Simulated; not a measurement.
## Electronic structure of Co4Ge in real space

Input

```
crystal:
  lattice:
    - [1.3124950637, 0.7577693783, 9.8626483117]
    - [-1.3124950637, 0.7577693783, 9.8626483117]
    - [0.0, -1.5155387567, 9.8626483117]
  atoms:
    - { symbol: Ge, position: [0.0, 0.0, 0.0] }
    - { symbol: Co, position: [0.59884, 0.59884, 0.59884], spin: 2.0 }
    - { symbol: Co, position: [0.20032, 0.20032, 0.20032], spin: 2.0 }
    - { symbol: Co, position: [0.79968, 0.79968, 0.79968], spin: 2.0 }
    - { symbol: Co, position: [0.40116, 0.40116, 0.40116], spin: 2.0 }
hamiltonian:
  xc: pbesol
  pseudopotentials: { kind: paw }
magnetization:
  spin_polarized: true
kpoints:
  mp_grid: { grid: [12, 12, 12] }
  band_path:
    path:
      - [[0.0, 0.0, 0.0], [0.5, 0.0, 0.0], [0.5, 0.1706021289, -0.1706021289]]
      - [[0.8293978711, 0.5, 0.1706021289], [0.5, 0.5, 0.5], [0.0, 0.0, 0.0], [0.3353010645, 0.0, -0.3353010645]]
      - [[0.6646989355, 0.3353010645, 0.0], [0.5, 0.5, 0.0], [0.6646989355, 0.6646989355, 0.1706021289], [0.5, 0.5, 0.5]]
      - [[0.5, 0.0, 0.0], [0.8293978711, 0.3353010645, 0.3353010645]]
    npoints: 14
scf:
  occupations: { method: fermi_dirac, width: 0.05 }
  n_extra_bands: 12
output:
  forces: true
  stress: true
  eigenvalues: true
  fatbands: true
  write_density: true
  write_potential: true
  elf: true
  volumetric_format: npy
```

Run with:

```sh
dft run input.yaml --threads 2 --pin off --max-ram 5632MiB --backend cpu --events-out ev --progress --plain --runs-dir out
```

Below, planes, directions and counts refer to the conventional cell (a = 2.62 Å, b = 2.62 Å, c = 29.59 Å, α = 90.00°, β = 90.00°, γ = 120.00°).

Space group R-3m; a structure from a database of computed crystals, not necessarily the ambient phase; computed pressure about −9 GPa in this cell; spin-polarised.

All numbers below come from Kohn-Sham DFT of a periodic cell, PBEsol, built-in PAW.

Core electrons are frozen (PAW), and the valence fields are smoothed inside the atomic spheres.

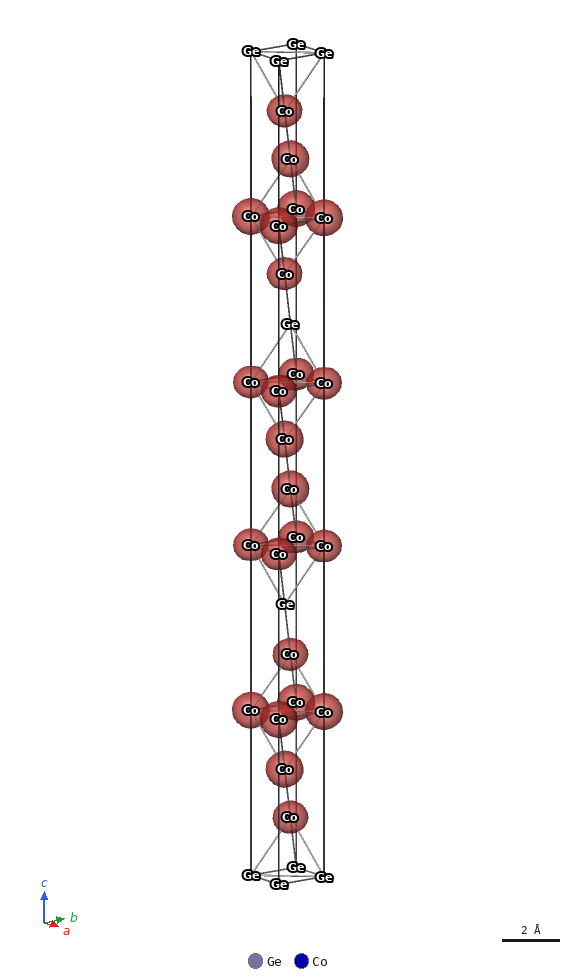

Figure 1. Isosurface of the magnetisation density (up minus down) at +0.3 e/Å³ (red), seen slightly off an axis. Sticks mark near contacts.

Describe the spin distribution.

Answer. The spin density sits on Co: +1.8 μB (×6) and +1.3 μB (×6) in one cell of 15 atoms: parallel moments (a ferromagnetic arrangement) in this solution. The cell of the calculation (5 atoms) carries 5.9 μB of net spin moment.

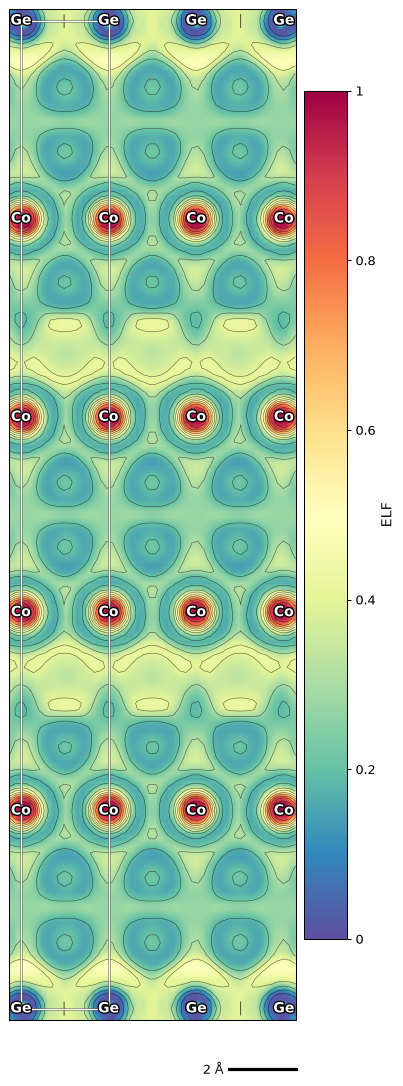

Figure 2. Electron localisation function on the (010) plane of the conventional cell.

What does the map show?

Answer. The plane passes through Ge and Co nuclei. Atoms just off the plane (Ge, 0.8 Å away and Co, 0.8 Å away) can leave unmarked features too. Ge–Ge (2.62 Å): the ELF is about 0.40 at the midpoint. Co–Co (2.62 Å): the ELF is about 0.30 at the midpoint: no shared electron pair shows on this line. The features right at Co lie inside the PAW spheres, where the map follows smoothed inner orbitals and isn't to be read closely.

Does the calculation make it a metal, or give it a gap?

Answer. It is gapless in this calculation (a metal or semimetal).

Timing: the PBEsol band structure behind this (5 atoms in its input) took 1.8 min on 2 threads of Arm Neoverse V1, with a peak memory of 1 GiB. The host was shared with other jobs. The program was a development build.
